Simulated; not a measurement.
**Fe in Fmmm, not its usual structure: which magnetic order is lowest**

A self-consistent run ends on one state, which hangs on the start. Several orders of Fe in Fmmm, not its usual structure are therefore started and their energies compared.

Calculated with an electronic-structure code; PBEsol; plane-wave spin-polarised DFT, collinear, default PAW files, self-consistent single point.

This is not the structure that Fe takes at ambient pressure and room temperature (bcc); it is a model or a phase of other conditions.

## (1) Set-up

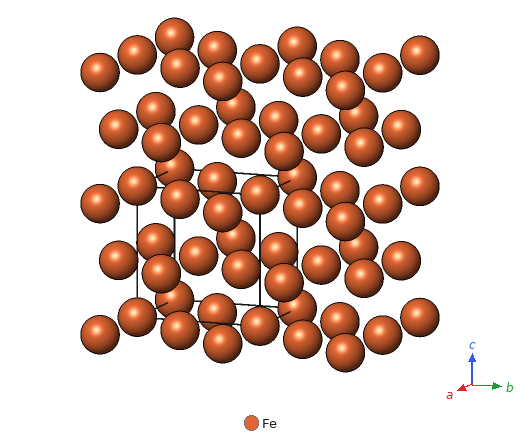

Start, viewed slightly off an axis; iron orange. 2×2×2 cells are drawn. This picture shows the conventional cell, with its axes. Some periodic images of atoms are drawn too.

As a file:

```cif
data_structure
_symmetry_space_group_name_H-M 'Fmmm'
_symmetry_Int_Tables_number 69
_cell_length_a 2.9969
_cell_length_b 3.8835
_cell_length_c 3.9302
_cell_angle_alpha 90.000
_cell_angle_beta 90.000
_cell_angle_gamma 90.000
_cell_volume 45.74
loop_
_atom_site_label
_atom_site_type_symbol
_atom_site_symmetry_multiplicity
_atom_site_Wyckoff_symbol
_atom_site_fract_x
_atom_site_fract_y
_atom_site_fract_z
_atom_site_occupancy
Fe1 Fe 4 a 0.00000 0.00000 0.00000 1
```

## (2) Run 1 (ferro +)

A self-consistent run from these starting moments shows which magnetic state they lead to.

All moments start parallel, the simplest order.

File input.yaml:

```yaml
crystal:
  lattice:
    - [0.0, 1.9417396906, 1.9651051623]
    - [1.4984397099, 0.0, 1.9651051623]
    - [1.4984397099, 1.9417396906, 0.0]
  atoms:
    - { symbol: Fe, position: [0.0, 0.0, 0.0], spin: 2.8 }
magnetization:
  spin_polarized: true
kpoints:
  mp_grid: { grid: [16, 16, 16] }
hamiltonian:
  xc: pbesol
scf:
  occupations: { method: fermi_dirac, width: 0.1 }
  lower_state_search: "off"
checkpoint:
  write: ground.run
  compress: false
  write_wavefunctions: false
  write_every: 100000
```

On the command line:

```
dft run input.yaml --threads 4 --pin off --max-ram 8192MiB --backend cpu --events-out ev --progress --plain --runs-dir out
```

Numbers of over 12 decimals in the logs are rounded to 6 here.

Output:

```text
Engine: dft, aarch64-unknown-linux-gnu
Pseudopotentials: kind: paw
Pseudopotential: Fe, paw, valence charge 16, recommended cutoff 420 eV (normal), Fe.paw
Functional definition: PBEsol
  exchange = pbesol_x
  correlation = pbesol_c
Crystal: 1 atoms, lattice volume = 11.435 Å³
Basis set: ecut = 420 eV, 221 PW (Γ)
Bands: 14, of which v1, the nominal top of the filled ones, is band 8 counted from 1 (7 counted from 0)
Symmetry: 8 space group operations
Space group: Fmmm (ITA 69), of the structure as read, at distance tolerance 2.3e-5 Å
Magnetic group: BNS 69.521 (UNI 619), of the structure as read, at distance tolerance 2.3e-5 Å
k-points: 621 of 4096
Non-local potential: Fe, projectors of the file, l = 0: 3, l = 1: 2, l = 2: 3, l = 3: 1
PAW form: soft (Blöchl's): semilocal exchange-correlation on the pseudo side does not see the compensation charge
PAW frozen core: Fe, regenerated for the run's functional, and the local potential with it (the file was generated under x = pbe(κ = 0.804, μ = 0.219515), c = pbe(β = 0.066725))
PAW one-centre angular grid: Fe, 590 points (default); XC on 64 Gauss nodes
Initial density: superposition of atomic densities (chi_scale 0.1, normalization cell)
Starting moments: Σ|m| = 2.8 μB on 1 of 1 site
Initial wavefunctions: pseudopotential atomic-orbital guess
Functional: x = pbesol(κ = 0.804, μ = 0.123457), c = pbesol(β = 0.046)
SCF iter   1: F=—  HF=-4448.746621 eV  |F-HF|=—  |Δ(HF+E_count)|=         —  Δρ=7.09e-2 (↑7.09e-2 ↓3.79e-2)  dr2=5.11e-1  dr2_m=1.47e-1  M=2.302 μB ∫|m|=2.320 μB  β_m=0.30  ethr=3.10e-3  ⟨swp⟩=4.7  Hψ=83036  notcnv=0
preconditioner: auto → none  [metal: Δε(μ)=0.003 eV  Ē_g=14.799 eV  σ=0.100 eV  W_gap=0.01  n_scr=0 (ndim 8)  ℏωp=31.1 eV  f_vac=0.000  D(μ)=1.03/eV (n_scr^D=12)]
SCF iter   2: F=—  HF=-4448.737634 eV  |F-HF|=—  |Δ(HF+E_count)|=   8.99e-3  Δρ=2.41e-2 (↑1.59e-2 ↓2.41e-2)  dr2=6.17e-3  dr2_m=3.91e-2  M=2.351 μB ∫|m|=2.379 μB  β_m=0.30  ethr=3.10e-3  ⟨swp⟩=2.0  Hψ=33723  notcnv=0  defer=629
SCF iter   3: F=—  HF=-4448.770906 eV  |F-HF|=—  |Δ(HF+E_count)|=   3.33e-2  Δρ=1.86e-2 (↑1.86e-2 ↓1.80e-2)  dr2=8.62e-3  dr2_m=3.04e-2  M=2.306 μB ∫|m|=2.349 μB  β_m=0.30  ethr=3.86e-5  ⟨swp⟩=2.0  Hψ=32967  notcnv=0  defer=631
SCF iter   4: F=—  HF=-4448.789363 eV  |F-HF|=—  |Δ(HF+E_count)|=   1.85e-2  Δρ=1.37e-2 (↑1.20e-2 ↓1.37e-2)  dr2=2.50e-3  dr2_m=1.65e-2  M=2.293 μB ∫|m|=2.346 μB  β_m=0.30  ethr=3.86e-5  ⟨swp⟩=2.0  Hψ=28429  notcnv=0  defer=631
SCF iter   5: F=—  HF=-4448.803464 eV  |F-HF|=—  |Δ(HF+E_count)|=   1.41e-2  Δρ=1.05e-2 (↑1.01e-2 ↓1.05e-2)  dr2=8.23e-5  dr2_m=1.10e-2  M=2.273 μB ∫|m|=2.335 μB  β_m=0.30  ethr=1.56e-5  ⟨swp⟩=1.5  Hψ=17816  notcnv=0  defer=631
SCF iter   6: F=—  HF=-4448.811880 eV  |F-HF|=—  |Δ(HF+E_count)|=   8.42e-3  Δρ=8.32e-3 (↑7.88e-3 ↓8.32e-3)  dr2=7.95e-5  dr2_m=6.85e-3  M=2.260 μB ∫|m|=2.330 μB  β_m=0.30  ethr=5.15e-7  ⟨swp⟩=2.0  Hψ=27201  notcnv=0  defer=631
SCF iter   7: F=—  HF=-4448.816654 eV  |F-HF|=—  |Δ(HF+E_count)|=   4.77e-3  Δρ=6.60e-3 (↑6.60e-3 ↓6.52e-3)  dr2=1.12e-5  dr2_m=4.50e-3  M=2.248 μB ∫|m|=2.324 μB  β_m=0.30  ethr=4.97e-7  ⟨swp⟩=2.0  Hψ=26317  notcnv=0  defer=631
Mixer restart at iter 7: flushing history
spin-set hold released at iteration 7 (site moments contracting): the magnetisation degrees of freedom join the quasi-Newton model from the next iteration; the mixer history was flushed
SCF iter   8: F=—  HF=-4448.819450 eV  |F-HF|=—  |Δ(HF+E_count)|=   2.80e-3  Δρ=5.26e-3 (↑5.21e-3 ↓5.26e-3)  dr2=4.34e-6  dr2_m=2.87e-3  M=2.239 μB ∫|m|=2.320 μB  β_m=0.64  ethr=7.02e-8  ⟨swp⟩=2.0  Hψ=27409  notcnv=0  defer=631
SCF iter   9: F=—  HF=-4448.823487 eV  |F-HF|=—  |Δ(HF+E_count)|=   4.04e-3  Δρ=1.74e-3 (↑1.74e-3 ↓6.66e-4)  dr2=1.19e-4  dr2_m=1.38e-4  M=2.206 μB ∫|m|=2.302 μB  β_m=0.82  ethr=2.71e-8  ⟨swp⟩=3.7  Hψ=38067  notcnv=0  defer=631
SCF iter  10: F=—  HF=-4448.823628 eV  |F-HF|=—  |Δ(HF+E_count)|=   1.42e-4  Δρ=1.35e-3 (↑1.34e-3 ↓1.35e-3)  dr2=5.18e-4  dr2_m=1.60e-6  M=2.205 μB ∫|m|=2.301 μB  β_m=0.66  ethr=2.71e-8  ⟨swp⟩=3.1  Hψ=34297  notcnv=0  defer=631
SCF iter  11: F=—  HF=-4448.823522 eV  |F-HF|=—  |Δ(HF+E_count)|=   1.06e-4  Δρ=5.18e-4 (↑2.07e-4 ↓5.18e-4)  dr2=3.68e-5  dr2_m=2.88e-6  M=2.202 μB ∫|m|=2.298 μB  β_m=0.83  ethr=2.71e-8  ⟨swp⟩=2.1  Hψ=27838  notcnv=0  defer=631
SCF iter  12: F=—  HF=-4448.823517 eV  |F-HF|=—  |Δ(HF+E_count)|=   4.73e-6  Δρ=1.51e-4 (↑5.27e-5 ↓1.51e-4)  dr2=2.90e-6  dr2_m=2.97e-7  M=2.201 μB ∫|m|=2.296 μB  β_m=0.91  ethr=2.71e-8  ⟨swp⟩=2.6  Hψ=26106  notcnv=0  defer=631
SCF iter  13: F=—  HF=-4448.823517 eV  |F-HF|=—  |Δ(HF+E_count)|=   2.73e-7  Δρ=2.71e-5 (↑1.57e-5 ↓2.71e-5)  dr2=1.06e-7  dr2_m=5.83e-9  M=2.200 μB ∫|m|=2.295 μB  β_m=0.77  ethr=1.81e-8  ⟨swp⟩=1.7  Hψ=19847  notcnv=0  defer=631
SCF iter  14: F=-4448.823517 eV  HF=-4448.823517 eV  |F-HF|=1.00e-9  |Δ(HF+E_count)|=   2.05e-8  Δρ=2.23e-6 (↑2.23e-6 ↓1.87e-6)  dr2=1.06e-9  dr2_m=7.39e-11  M=2.200 μB ∫|m|=2.295 μB  ethr=6.25e-10  ⟨swp⟩=2.0  Hψ=32497  notcnv=0
SCF 1 converged in 14 iterations: F = -4448.823517 eV  dr2 = 1.06e-9
  greatest PAW one-centre occupation: 1.002 electrons in one spin orbital (limit 2), on the Fe atom at site 0 (counted from 0), in its partial waves of l = 1
SCF converged after 14 iterations
Magnetization: 2.2001 μB (9.1001 up, 6.8999 down)
Absolute magnetization: 2.2949 μB (∫|ρ↑−ρ↓|, with the PAW one-centre terms)
Spin contamination: 0.0328 ħ² per cell (⟨S²⟩ above its minimum at these occupations)
Per-site moments (μB) at R_I (Å): [(2.233304, 1.011733)]
Free energy (F): -4448.823517 eV
Harris-Foulkes:  -4448.823517 eV  (|F-HF|=1.00e-9)
Internal energy: -4448.789475 eV  (E = F + TS)
E sigma→0 (E₀):  -4448.806496 eV
Entropy (-TS):   -0.034042 eV (-34.042 meV/atom)
Fermi energy:    18.259438 eV
--- Per-component energies (eV) ---
  E_band       = -214.869401
  E_kinetic    = 350.392590
  E_local      = -2072.358295  (includes V_loc(G=0)·N_el)
  E_nonlocal   = 219.832225
  E_hartree    = 867.952607
  E_xc         = -117.036447
  E_vxc        = -151.321050  (∫ρ·V_xc dr)
  E_paw        = -1334.867330  (= ΣΔE_a)
  E_vpaw       = -297.319120  (= ΣTr[D̂ρ^β])
  E_aug_tail   = 0.000952  (compensation charges beyond the density's cutoff)
  E_ewald      = -2362.884979
  E_core_change = 0.179202  (= ΣΔE_core)
  E_smearing   = -0.034042  (= −TS)
  E_closure    = 0.000000  (closes the sum)
  Σ components = -4448.823517   (vs F -4448.823517, Δ=0.00e0)
```

Wall time 4 s (4 threads of Arm Neoverse V2, shared host); peak memory 0.41 GiB.

The column dr2 measures how far the density is from self-consistency, as an energy; F and HF (Harris–Foulkes) agree once it is small.

Site moment by atom:

| atom | site moment (μB) |
| --- | --- |
| Fe1 | 2.23 |

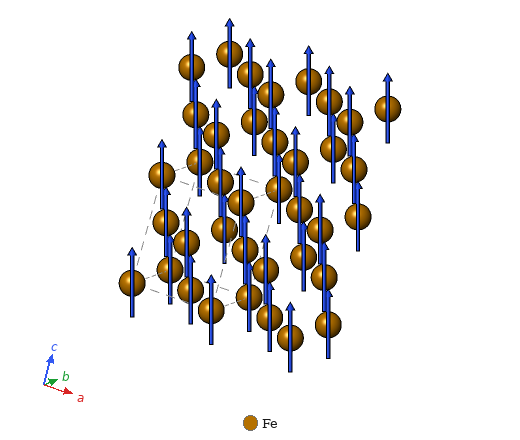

Site moment as arrows, the longest 2.23 μB. Up and down stand for the sign. Arrows give size and sign along the axis of quantisation, drawn up and down the page. 2×1×2 conventional cells are drawn. Some periodic images of atoms are drawn too.

The run ends ferromagnetic, with moments up to 2.23 μB.

## (3) Run 2 (antiferro q=(0,1/2,1/2) +−)

Wavevectors q are in fractions of the reciprocal vectors of the first cell as typed.

Now an order with opposed moments, at the same cutoff and smearing.

The cell is doubled to 2 atoms to hold this order.

input.yaml, the sections that differ from step 2:

```yaml
crystal:
  lattice:
    - [0.0, 1.9417396906, 1.9651051623]
    - [2.9968794198, 0.0, 3.9302103246]
    - [2.9968794198, 1.9417396906, 1.9651051623]
  atoms:
    - { symbol: Fe, position: [0.0, 0.0, 0.0], spin: 2.8 }
    - { symbol: Fe, position: [0.0, 0.5, 0.0], spin: -2.8 }
kpoints:
  mp_grid: { grid: [16, 8, 16] }
# magnetization, hamiltonian, scf, checkpoint: as in step 2
```

Output:

```text
basis.fft_grid_basis auto: the FFT boxes are laid along the combinations [[1, 0, 0], [0, 1, -1], [-1, 0, 1]] of the cell's own vectors, 2.763, 2.763 and 2.997 Å long. The dense box has 20×20×24 points. Along the cell's own vectors, as sized, it would have 20×36×30, 2.25 times as many. basis.fft_grid_basis: typed keeps the cell's own vectors: state it where this run's energies or levels are differenced outside the engine with another run's, or held beside a run that keeps those vectors.
[...]
Crystal: 2 atoms, lattice volume = 22.871 Å³
Basis set: ecut = 420 eV, 459 PW (Γ), FFT grids on a1, a2−a3, −a1+a3
Bands: 23, of which v1, the nominal top of the filled ones, is band 16 counted from 1 (15 counted from 0)
[... 1 set-up line left out ...]
[...]
k-points: 333 of 2048
[...]
Starting moments: Σ|m| = 5.6 μB on 2 of 2 sites
Starting magnetic order: antiferromagnet; a translation exchanges its spin sublattices: spin-degenerate at every k-point
[...]
SCF iter   1: F=—  HF=-8896.893267 eV  |F-HF|=—  |Δ(HF+E_count)|=         —  Δρ=7.53e-2 (↑7.53e-2 ↓7.53e-2)  dr2=1.25e0  dr2_m=7.30e-1  M=0.000 μB ∫|m|=4.312 μB  β_m=0.30  ethr=3.10e-3  ⟨swp⟩=4.5  Hψ=28112  notcnv=0  defer=3
[...]
SCF iter  20: F=-8896.921605 eV  HF=-8896.921605 eV  |F-HF|=8.44e-9  |Δ(HF+E_count)|=   3.92e-7  Δρ=8.21e-6 (↑8.21e-6 ↓8.21e-6)  dr2=2.09e-9  dr2_m=1.20e-8  M=0.000 μB ∫|m|=3.043 μB  ethr=7.32e-11  ⟨swp⟩=3.0  Hψ=18668  notcnv=0
SCF 1 converged in 20 iterations: F = -8896.921605 eV  dr2 = 2.09e-9
[...]
SCF converged after 20 iterations
Magnetization: 0.0000 μB (16.0000 up, 16.0000 down)
Absolute magnetization: 3.0433 μB (∫|ρ↑−ρ↓|, with the PAW one-centre terms)
[...]
Per-site moments (μB) at R_I (Å): [(1.465428, 1.011733), (-1.465428, 1.011733)]
Free energy (F): -8896.921605 eV
[...]
Internal energy: -8896.748359 eV  (E = F + TS)
E sigma→0 (E₀):  -8896.834982 eV
Entropy (-TS):   -0.173247 eV (-86.623 meV/atom)
Fermi energy:    18.442382 eV
[...]
```

It took 4.2 s on 4 threads; peak memory 0.46 GiB.

Site moment by atom:

| atom | site moment (μB) |
| --- | --- |
| Fe1 | 1.47 |
| Fe2 | -1.47 |

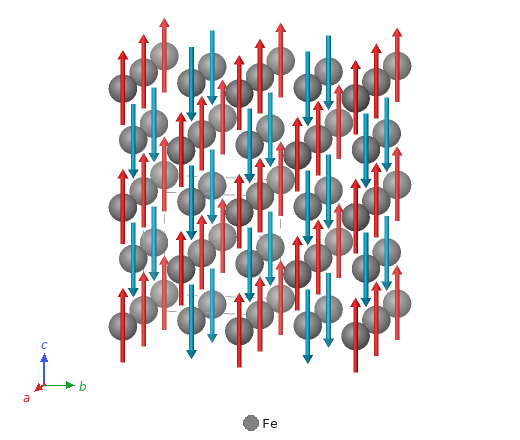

Site moment as arrows, the longest 1.47 μB. Up and down stand for the sign. Arrows give size and sign along the axis of quantisation, drawn up and down the page. The two directions have two colours. 2×2×2 conventional cells are drawn. Some periodic images of atoms are drawn too.

The run ends antiferromagnetic, with moments up to 1.47 μB, 363 meV an atom above the first run in free energy.

## (4) Start 3: antiferro q=(0,0,1/2) +−

The density is converged from the given moments; the state reached depends on that start.

This order needs a doubled cell of 2 atoms.

This run holds the same structure in another cell (b 4.942 → 2.471 Å, c 4.076 → 4.905 Å, α 34.0 → 68.3°, β 47.3 → 56.2°).

input.yaml, the sections that differ from step 3:

```yaml
crystal:
  lattice:
    - [0.0, 1.9417396906, 1.9651051623]
    - [1.4984397099, 0.0, 1.9651051623]
    - [2.9968794198, 3.8834793812, 0.0]
  atoms:
    - { symbol: Fe, position: [0.0, 0.0, 0.0], spin: 2.8 }
    - { symbol: Fe, position: [0.0, 0.0, 0.5], spin: -2.8 }
kpoints:
  mp_grid: { grid: [16, 16, 8] }
# magnetization, hamiltonian, scf, checkpoint: as in step 3
```

Output:

```text
[...]
Crystal: 2 atoms, lattice volume = 22.871 Å³
Basis set: ecut = 420 eV, 439 PW (Γ)
Bands: 23, of which v1, the nominal top of the filled ones, is band 16 counted from 1 (15 counted from 0)
Symmetry: 2 space group operations
[...]
k-points: 1028 of 2048
[...]
Starting moments: Σ|m| = 5.6 μB on 2 of 2 sites
[...]
SCF converged after 17 iterations
Magnetization: 0.0000 μB (16.0000 up, 16.0000 down)
Absolute magnetization: 3.9516 μB (∫|ρ↑−ρ↓|, with the PAW one-centre terms)
[...]
Per-site moments (μB) at R_I (Å): [(1.913067, 1.011733), (-1.913067, 1.011733)]
Free energy (F): -8897.258578 eV
[...]
Internal energy: -8897.149724 eV  (E = F + TS)
E sigma→0 (E₀):  -8897.204151 eV
Entropy (-TS):   -0.108854 eV (-54.427 meV/atom)
Fermi energy:    18.497784 eV
[...]
```

It took 11 s on 4 threads; peak memory 0.86 GiB; 44 s of CPU time.

Site moment by atom:

| atom | site moment (μB) |
| --- | --- |
| Fe1 | 1.91 |
| Fe2 | -1.91 |

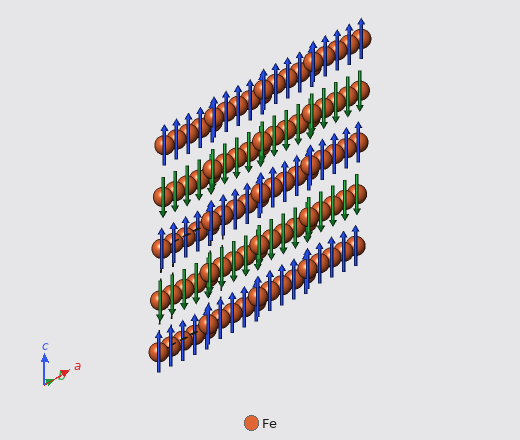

Site moment as arrows, the longest 1.91 μB. Up and down stand for the sign. Arrows give size and sign along the axis of quantisation, drawn up and down the page. The two directions have two colours. 3×4×2 cells are drawn. Some periodic images of atoms are drawn too.

The run ends antiferromagnetic, with moments up to 1.91 μB, 194 meV an atom above the first run in free energy.

## (5) Start 4: antiferro q=(1/2,1/2,0) +−

This order needs a doubled cell of 2 atoms.

This run holds the same structure in another cell (a 2.763 → 5.525 Å, b 2.471 → 4.633 Å, c 4.905 → 2.453 Å, α 68.3 → 58.0°, γ 55.6 → 26.1°).

input.yaml, the sections that differ from step 4:

```yaml
crystal:
  lattice:
    - [0.0, 3.8834793812, 3.9302103246]
    - [1.4984397099, 1.9417396906, 3.9302103246]
    - [1.4984397099, 1.9417396906, 0.0]
  atoms:
    - { symbol: Fe, position: [0.0, 0.0, 0.0], spin: 2.8 }
    - { symbol: Fe, position: [0.5, 0.0, 0.0], spin: -2.8 }
kpoints:
  mp_grid: { grid: [8, 16, 16] }
# magnetization, hamiltonian, scf, checkpoint: as in step 4
```

Output:

```text
[...]
Crystal: 2 atoms, lattice volume = 22.871 Å³
Basis set: ecut = 420 eV, 435 PW (Γ)
Bands: 23, of which v1, the nominal top of the filled ones, is band 16 counted from 1 (15 counted from 0)
[... 1 set-up line left out ...]
[...]
k-points: 333 of 2048
[...]
Starting moments: Σ|m| = 5.6 μB on 2 of 2 sites
[...]
SCF converged after 17 iterations
Magnetization: 0.0000 μB (16.0000 up, 16.0000 down)
Absolute magnetization: 3.8863 μB (∫|ρ↑−ρ↓|, with the PAW one-centre terms)
[...]
Per-site moments (μB) at R_I (Å): [(1.876633, 1.011733), (-1.876633, 1.011733)]
Free energy (F): -8897.360779 eV
[...]
Internal energy: -8897.273038 eV  (E = F + TS)
E sigma→0 (E₀):  -8897.316909 eV
Entropy (-TS):   -0.087741 eV (-43.871 meV/atom)
Fermi energy:    18.475663 eV
[...]
```

Elapsed: 3.9 s, on 4 threads; peak memory 0.47 GiB.

The run ends antiferromagnetic, with moments up to 1.88 μB, 143 meV an atom above the first run in free energy.

## (6) Order 5, typed as antiferro q=(1/2,0,1/2) +−

The cell is doubled to 2 atoms to hold this order.

This run holds the same structure in another cell (b 4.633 → 2.471 Å, c 2.453 → 4.603 Å, α 58.0 → 57.5°, β 56.2 → 26.3°, γ 26.1 → 55.6°).

Changes to input.yaml since step 5:

```diff
@@ -3,4 +3,4 @@
     - [0.0, 3.8834793812, 3.9302103246]
-    - [1.4984397099, 1.9417396906, 3.9302103246]
-    - [1.4984397099, 1.9417396906, 0.0]
+    - [1.4984397099, 0.0, 1.9651051623]
+    - [1.4984397099, 3.8834793812, 1.9651051623]
   atoms:
```

Output:

```text
[...]
Crystal: 2 atoms, lattice volume = 22.871 Å³
Basis set: ecut = 420 eV, 443 PW (Γ)
Bands: 23, of which v1, the nominal top of the filled ones, is band 16 counted from 1 (15 counted from 0)
[... 1 set-up line left out ...]
[...]
k-points: 333 of 2048
[...]
Starting moments: Σ|m| = 5.6 μB on 2 of 2 sites
[...]
SCF converged after 17 iterations
Magnetization: 0.0000 μB (16.0000 up, 16.0000 down)
Absolute magnetization: 3.8421 μB (∫|ρ↑−ρ↓|, with the PAW one-centre terms)
[...]
Per-site moments (μB) at R_I (Å): [(1.855552, 1.011733), (-1.855552, 1.011733)]
Free energy (F): -8897.340452 eV
[...]
Internal energy: -8897.249729 eV  (E = F + TS)
E sigma→0 (E₀):  -8897.295091 eV
Entropy (-TS):   -0.090723 eV (-45.361 meV/atom)
Fermi energy:    18.483703 eV
[...]
```

The job ended after 4.3 s (4 threads; peak memory 0.47 GiB).

The run ends antiferromagnetic, with moments up to 1.86 μB, 153 meV an atom above the first run in free energy.

## (7) The states side by side

Lowest of the starts tried; no proof of the ground state. Ranking, by row:

| typed order | final state | order kept | energy over the lowest (meV an atom) | energy (meV a magnetic atom) | largest moment (μB) | net moment (μB a cell) | atoms |
| --- | --- | --- | --- | --- | --- | --- | --- |
| ferro + | ferromagnetic | yes | 0 | 0 | 2.233 | 2.2 | 1 |
| antiferro q=(1/2,1/2,0) +- | antiferromagnetic | yes | 143.1 | 143.1 | 1.877 | 0 | 2 |
| antiferro q=(1/2,0,1/2) +- | antiferromagnetic | yes | 153.3 | 153.3 | 1.856 | 0 | 2 |
| antiferro q=(0,0,1/2) +- | antiferromagnetic | yes | 194.2 | 194.2 | 1.913 | 0 | 2 |
| antiferro q=(0,1/2,1/2) +- | antiferromagnetic | yes | 362.7 | 362.7 | 1.465 | 0 | 2 |

## (8) Against a Heisenberg model

Couplings from a run on the lowest state (constrained moments), for some of the shells:

| pair | distance (Å) | mean J (meV) | range within the shell (meV) |
| --- | --- | --- | --- |
| Fe–Fe | 2.45 | 13.5 | 0 |
| Fe–Fe | 2.47 | 12.5 | 0 |
| Fe–Fe | 2.76 | 8.28 | 0 |
| Fe–Fe | 3.00 | 11.4 | 0 |
| Fe–Fe | 3.88 | 0.230 | 0 |
| Fe–Fe | 3.93 | 0.335 | 0 |
| Fe–Fe | 4.08 | -0.0919 | 0 |
| Fe–Fe | 4.60 | -3.01 | 0 |
| Fe–Fe | 4.63 | -3.00 | 0 |
| Fe–Fe | 7.36 | 1.84 | 0 |
| Fe–Fe | 7.41 | 1.56 | 0 |

With E = −Σ J e·e over ordered pairs, summed pair by pair out to 10.29 Å, the orders cost (meV a magnetic atom):

| typed order | self-consistent | from the couplings |
| --- | --- | --- |
| ferro + | 0.0 | 0.0 |
| antiferro q=(1/2,1/2,0) +- | 143.1 | 124.8 |
| antiferro q=(1/2,0,1/2) +- | 153.3 | 134.6 |
| antiferro q=(0,0,1/2) +- | 194.2 | 150.9 |
| antiferro q=(0,1/2,1/2) +- | 362.7 | 154.8 |

## (9) Summary of results

```json
{
  "lowest state found": "ferromagnetic (typed ferro +)",
  "largest site moment in that state": "2.23 μB",
  "net moment a cell in that state": "2.2 μB",
  "next state": "antiferromagnetic, 143 meV a magnetic atom higher"
}
```

Of the runs that finished, the ferromagnetic state from the start «ferro +» lies lowest, with moments up to 2.23 μB, 143 meV a magnetic atom below the next, an antiferromagnetic state. The couplings rank the orders as the self-consistent runs do; the largest miss is 208 meV, on an order at 363 meV.

Caveats: Only free energies at a smearing of 0.1 eV are compared; with states at the Fermi level the differences shift at zero width. Only the starts of this study were tried, which is no proof of the ground state: further patterns and wavevectors are not in the ranking. The cell is a computed entry of a database, at its computed volume; whether it is the phase that this substance takes at low temperature was not checked, so the results belong to this structure alone. The program's own search for lower states was off in the run that this rests on.

[Logs and program files are shortened in this print: banners, set-up blocks, solver, clock and traceback lines can be left out without a mark of their own.]

[Logs are printed without paths, hosts, clocks, repeated set-up lines and the standing remarks that a program may print on its own settings, such as how far it seeks lower states.]

[Hosts, paths, dates, database ids (printed as entryN), source tags and the programs' standing remarks are cut or masked in the printed files.]

[Where a cell is said to come from a database of computed structures, the database is the Materials Project.]
